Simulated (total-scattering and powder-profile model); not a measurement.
# How far must one measure? G(r) of Li₂FeS₂ and the range of Q

Li₂FeS₂ (space group P4₂/mcm, No. 132), with a = 5.771 Å and c = 5.691 Å (computed by DFT). G(r) was computed from the structure for X-rays, with the data cut at Q = 8, 16 and 30 Å⁻¹.

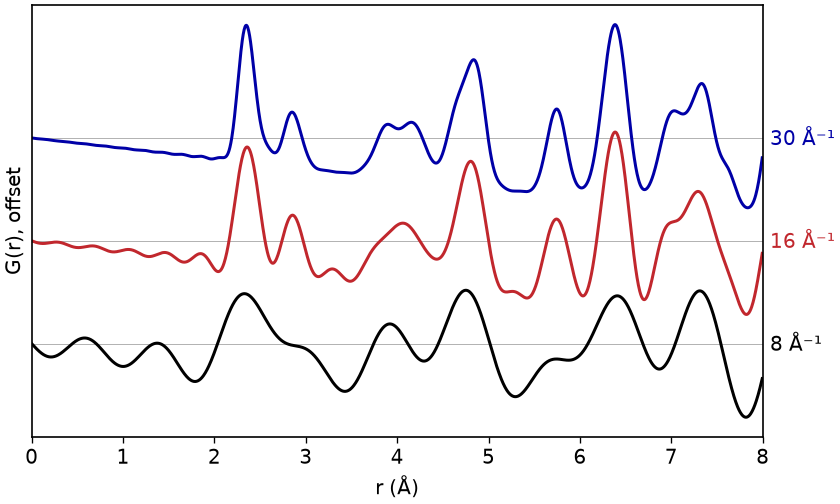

Two distances can be told apart only if they differ by about π/Q_max, which is 0.39 Å at 8 Å⁻¹ and 0.10 Å at 30 Å⁻¹. Thermal motion sets another limit: the pairs at the first distance alone give a peak about 0.19 Å wide, however far the data go. The cut also leaves ripples around every peak, with a period of about 2π/Q_max, 0.79 Å in the lowest curve. They are no distances, though they look like small peaks. The structure is taken as given: this run doesn't tell whether it is the form that the compound takes at room conditions.
